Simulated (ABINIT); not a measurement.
# Li3OBr (Pm-3m): G0W0 in ABINIT against the k mesh, part 2 of 2

How does the gap of Li3OBr (Pm-3m) converge in the k mesh?

ABINIT 10.8.3; LDA and many-body steps on it, plane waves. Known limits of the many-body steps: not at the basis limit; no spin-orbit coupling; coarse k mesh.

So far. Step 4 (Empty states on the mesh, 4×4×4 mesh, 40 bands): On this mesh the gap is 4.253 eV. Step 5 (Screening, 1×1×1 mesh, 36 bands, screening to 106.1 eV): Local fields lower ε∞ by 12 %. On a Γ-centred mesh this coarse the value itself is usually too large, while a short band sum pulls it down.

## (8) 2×2×2

The self-energy is evaluated for the states that the input lists, and the levels follow from it, in one-shot runs by the linearised quasiparticle equation.

This step: G0W0 on LDA, plane waves, norm-conserving pseudopotentials.

The input, run.abi:

```
acell 3*1.0 Angstrom
rprim 
  3.948643000000 0.000000000000 0.000000000000
  0.000000000000 3.948643000000 0.000000000000
  0.000000000000 0.000000000000 3.948643000000
ntypat 3
znucl 3 35 8
natom 5
typat 1 1 1 2 3
xred 
  0.500000000000 0.000000000000 0.000000000000
  0.000000000000 0.000000000000 0.500000000000
  0.000000000000 0.500000000000 0.000000000000
  0.500000000000 0.500000000000 0.500000000000
  0.000000000000 0.000000000000 0.000000000000
pp_dirpath "pseudos"
pseudos "Li.upf, Br.upf, O.upf"
ecut 36
ngkpt 2 2 2
nshiftk 1
shiftk 0 0 0
kptopt 1
chksymbreak 0
istwfk *1
occopt 1
irdwfk 1
optdriver 4
nband 36
gwcalctyp 0
ecutsigx 36
symsigma 1
nkptgw 2
kptgw 
  0.5000000000 0.5000000000 0.0000000000
  0.0000000000 0.0000000000 0.0000000000
bdgw 
  10 13
  9 14
ecuteps 3.9
irdscr 1
ppmodel 1
indata_prefix "in"
outdata_prefix "out"
tmpdata_prefix "tmp"
```

Started as:

```console
$ OMP_NUM_THREADS=1 mpirun -n 4 abinit run.abi > log
```

Numbers of over 12 decimals in the logs are rounded to 6 here.

The log of the run:

```text
.Version 10.8.3 of ABINIT. v10.8.2 released Aug 2026.

 Symmetries : space group Pm -3 m (#221); Bravais cP (primitive cubic)
[... echo of the input left out ...]
== DATASET  1 ==================================================================
-   mpi_nproc: 4, omp_nthreads: 1 (-1 if OMP is not activated)

--- !DatasetInfo
iteration_state: {dtset: 1, }
dimensions: {natom: 5, nkpt: 4, mband: 36, nsppol: 1, nspinor: 1, nspden: 1, mpw: 4337, }
cutoff_energies: {ecut:  36.0, pawecutdg:  -1.0, }
electrons: {nelect:   2.20000000E+01, charge:   0.00000000E+00, occopt:   1.00000000E+00, tsmear:   1.00000000E-02, }

 SIGMA: Calculation of the GW corrections

 Based on a program developped by R.W. Godby, V. Olevano, G. Onida, and L. Reining.
 Incorporated in ABINIT by V. Olevano, G.-M. Rignanese, and M. Torrent.
.Using double precision arithmetic ; gwpc =  8

[... cell and pseudopotentials left out ...]
--------------------------------------------------------------------------------

 ==== K-mesh for the wavefunctions ====
 Number of points in the irreducible wedge :     4
[... list of points left out ...]
 Together with 48 symmetry operations and time-reversal symmetry
 yields     8 points in the full Brillouin Zone.

 ==== Q-mesh for screening function ====
 Number of points in the irreducible wedge :     4
[... list of points left out ...]
 Together with 48 symmetry operations and time-reversal symmetry
 yields     8 points in the full Brillouin Zone.

 vcoul_init : cutoff-mode = AUXILIARY_FUNCTION
 q-points for optical limit:   1
     1)      0.000010    0.000020    0.000030
 setmesh: FFT mesh size selected  =    45x   45x   45
          total number of points  =        91125

 Number of electrons calculated from density =   22.0000; Expected =   22.0000
[...]
number of omega for Sigma on real axis              0
 max omega for Sigma on real axis  [eV]           0.00
 zcut for avoiding poles [eV]                     0.10

 EPSILON^-1 parameters (SCR file):
 dimension of the eps^-1 matrix on file            171
 dimension of the eps^-1 matrix used               171
 number of plane-waves for wavefunctions          4337
 number of bands                                    36
 number of q-points in IBZ                           4
 number of frequencies                               2
 number of real frequencies                          1
 number of imag frequencies                          1

 matrix elements of self-energy operator (all in [eV])

 Perturbative Calculation

--- !SelfEnergy_ee
iteration_state: {dtset: 1, }
kpoint     : [   0.500,    0.500,    0.000, ]
spin       : 1
KS_gap     :    4.253
QP_gap     :    6.055
Delta_QP_KS:    1.802
data: !SigmaeeData |
     Band     E0 <VxcDFT>   SigX SigC(E0)      Z dSigC/dE  Sig(E)    E-E0       E
       10   1.879 -17.936 -22.847   4.545   0.771  -0.298 -18.218  -0.282   1.597
       11   1.879 -17.936 -22.847   4.545   0.771  -0.298 -18.218  -0.282   1.597
       12   6.132  -8.594  -3.577  -3.207   0.840  -0.191  -7.074   1.520   7.652
[...]
--- !SelfEnergy_ee
iteration_state: {dtset: 1, }
kpoint     : [   0.000,    0.000,    0.000, ]
spin       : 1
KS_gap     :    4.876
QP_gap     :    6.694
Delta_QP_KS:    1.818
data: !SigmaeeData |
     Band     E0 <VxcDFT>   SigX SigC(E0)      Z dSigC/dE  Sig(E)    E-E0       E
[...]
13   8.012  -8.680  -3.736  -3.194   0.838  -0.193  -7.212   1.468   9.480
       14   8.012  -8.680  -3.736  -3.194   0.838  -0.193  -7.212   1.468   9.480

== END DATASET(S) ==============================================================
================================================================================

 -outvars: echo values of variables after computation  --------
           etotal      0.0000000000E+00
            nband          36
             nkpt           4
          spgroup         221
 [... the other variables as echoed above ...]

 Calculation completed.
```

Wall time 5.6 s (4 MPI ranks of Arm Neoverse N1, shared host); peak memory 0.23 GiB; 22 s of CPU time.

Numbers from this step:

```
G0W0 gap on the points computed              : 6.055 eV
starting gap on the mesh                     : 4.253 eV
k of the valence top                         : 0.5, 0.5, 0
k of the conduction bottom                   : 0.5, 0.5, 0
Z at the valence top                         : 0.771
Z at the conduction bottom                   : 0.84
least direct G0W0 gap on the computed points : 6.055 eV
```

The gap on the mesh goes from 4.25 eV to 6.05 eV, a correction of +1.80 eV.

## (9) Screening, 4×4×4 mesh, 36 bands, screening to 106.1 eV

This step: RPA screening on LDA, plane waves, norm-conserving pseudopotentials.

Edit run.abi of step 8 so:

```diff
@@ -18,3 +18,3 @@
 ecut 36
-ngkpt 2 2 2
+ngkpt 4 4 4
 nshiftk 1
@@ -26,17 +26,8 @@
 irdwfk 1
-optdriver 4
+optdriver 3
 nband 36
-gwcalctyp 0
-ecutsigx 36
-symsigma 1
-nkptgw 2
-kptgw 
-  0.5000000000 0.5000000000 0.0000000000
-  0.0000000000 0.0000000000 0.0000000000
-bdgw 
-  10 13
-  9 14
 ecuteps 3.9
-irdscr 1
-ppmodel 1
+inclvkb 2
+awtr 1
+symchi 1
 indata_prefix "in"
```

The log of the run:

```text
.Version 10.8.3 of ABINIT. v10.8.2 released Aug 2026.

 Symmetries : space group Pm -3 m (#221); Bravais cP (primitive cubic)
[... echo of the input left out ...]
== DATASET  1 ==================================================================
-   mpi_nproc: 4, omp_nthreads: 1 (-1 if OMP is not activated)

--- !DatasetInfo
iteration_state: {dtset: 1, }
dimensions: {natom: 5, nkpt: 10, mband: 36, nsppol: 1, nspinor: 1, nspden: 1, mpw: 4337, }
cutoff_energies: {ecut:  36.0, pawecutdg:  -1.0, }
[...]
--------------------------------------------------------------------------------
[... chi0 elements left out ...]
 For q-point:  0.000010 0.000020 0.000030
  dielectric constant =   3.5214
  dielectric constant without local fields =   3.9787

  Average fulfillment of the sum rule on Im[epsilon] for q-point    1 :     36.03  [%]
[... wings left out ...]
  q-point number  2        q = ( 0.250000, 0.000000, 0.000000) [r.l.u.]
--------------------------------------------------------------------------------
[... chi0 elements left out ...]
  Average fulfillment of the sum rule on Im[epsilon] for q-point    2 :     56.79  [%]

 [... 8 further q-points ...]
```

It took 29 s on 4 MPI ranks; peak memory 0.69 GiB; 1.9 min of CPU time.

This step gave:

```yaml
eps_infinity_with_local_fields_on_this_mesh_along_the_program_s_q_direction: 3.521
the_same_without_local_fields: 3.979
plasma_frequency: 22.20 eV
plane_waves_in_the_screening_matrix: 171
```

## (10) 4×4×4

This step: G0W0 on LDA, plane waves, norm-conserving pseudopotentials.

Edit run.abi of step 9 so:

```diff
@@ -26,8 +26,17 @@
 irdwfk 1
-optdriver 3
+optdriver 4
 nband 36
+gwcalctyp 0
+ecutsigx 36
+symsigma 1
+nkptgw 2
+kptgw 
+  0.5000000000 0.5000000000 0.0000000000
+  0.0000000000 0.0000000000 0.0000000000
+bdgw 
+  10 13
+  9 14
 ecuteps 3.9
-inclvkb 2
-awtr 1
-symchi 1
+irdscr 1
+ppmodel 1
 indata_prefix "in"
```

The log of the run:

```text
.Version 10.8.3 of ABINIT. v10.8.2 released Aug 2026.

 Symmetries : space group Pm -3 m (#221); Bravais cP (primitive cubic)
[... echo of the input left out ...]
== DATASET  1 ==================================================================
-   mpi_nproc: 4, omp_nthreads: 1 (-1 if OMP is not activated)

--- !DatasetInfo
iteration_state: {dtset: 1, }
dimensions: {natom: 5, nkpt: 10, mband: 36, nsppol: 1, nspinor: 1, nspden: 1, mpw: 4337, }
cutoff_energies: {ecut:  36.0, pawecutdg:  -1.0, }
[...]
Band     E0 <VxcDFT>   SigX SigC(E0)      Z dSigC/dE  Sig(E)    E-E0       E
[...]
13   8.012  -8.730  -4.022  -3.004   0.844  -0.185  -7.292   1.438   9.450
       14   8.012  -8.730  -4.022  -3.004   0.844  -0.185  -7.292   1.438   9.450

== END DATASET(S) ==============================================================
================================================================================

 -outvars: echo values of variables after computation  --------
           etotal      0.0000000000E+00
            nband          36
             nkpt          10
          spgroup         221
 [... the other variables as echoed above ...]

 Calculation completed.
```

It took 9.9 s on 4 MPI ranks; peak memory 0.84 GiB; 39 s of CPU time.

This step gave:

- G0W0 gap on the points computed: 6.332 eV
- starting gap on the mesh: 4.253 eV
- k of the valence top: 0.5, 0.5, 0
- k of the conduction bottom: 0.5, 0.5, 0
- least direct G0W0 gap on the computed points: 6.332 eV

Against the run before, the gap moves by +0.277 eV.

## (11) Side by side

Times are wall times on 4 MPI ranks of Arm Neoverse N1, shared host, good to a factor of about two. A run's time includes the screening step that it read.

| run | mesh | bands | screening cutoff (eV) | DFT gap (eV) | gap on the mesh (eV) | direct (eV) | ε∞ used | time |
| --- | --- | --- | --- | --- | --- | --- | --- | --- |
| 1×1×1 | 1×1×1 | 36 | 106.1 | 4.876 | 6.181 | 6.181 | 6.10 | 8 s |
| 2×2×2 | 2×2×2 | 36 | 106.1 | 4.253 | 6.055 | 6.055 | 4.47 | 12 s |
| 4×4×4 | 4×4×4 | 36 | 106.1 | 4.253 | 6.332 | 6.332 | 3.52 | 39 s |

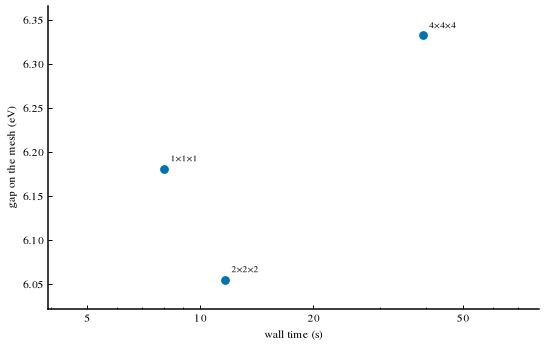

Result against wall time.

## (12) Results

```yaml
1x1x1: 6.181 eV
2x2x2: 6.055 eV
4x4x4: 6.332 eV
known_limits: not at the basis limit; no spin-orbit coupling; coarse k mesh
```

**Reading.** The setting moved: k mesh. From 1×1×1 to 4×4×4 the gap moves by +0.15 eV, for 4.9 times the time, not steadily: it passes through 6.05 eV. The last step still moves it by +0.277 eV. Bands and screening cutoff are coupled, so a series along one setting does not show full convergence. Bands and cutoff are finite, so the gap is not at the basis limit. The miss can reach some tenths of an eV and take either sign; the mesh is an error of its own. The 1×1×1 mesh is coarse for this cell, which bears on the long-range parts of exchange and screening. The many-body steps are scalar-relativistic: spin-orbit coupling is not in them.

[Paths, hosts, dates, memory and timing lines, banners, echoed tables and standing remarks are left out of the program output.]

[Logs are printed without paths, hosts, clocks, repeated set-up lines and the standing remarks that a program may print on its own settings, such as how far it seeks lower states.]

[Runs of the session that timed out or met a known fault of the program may be left out.]

[Hosts, paths, dates, database ids (printed as entryN), source tags and the programs' standing remarks are cut or masked in the printed files.]

[G0W0 gaps are taken among the corrected bands and points alone; a level outside them can change the order at an edge.]

[Where the unnamed code stands beside ABINIT at settings called matched, ABINIT's density can come from a denser mesh and the files from another edition; pairs whose starting gaps differed by over 0.03 eV were left out, so agreement reads better than it is.]
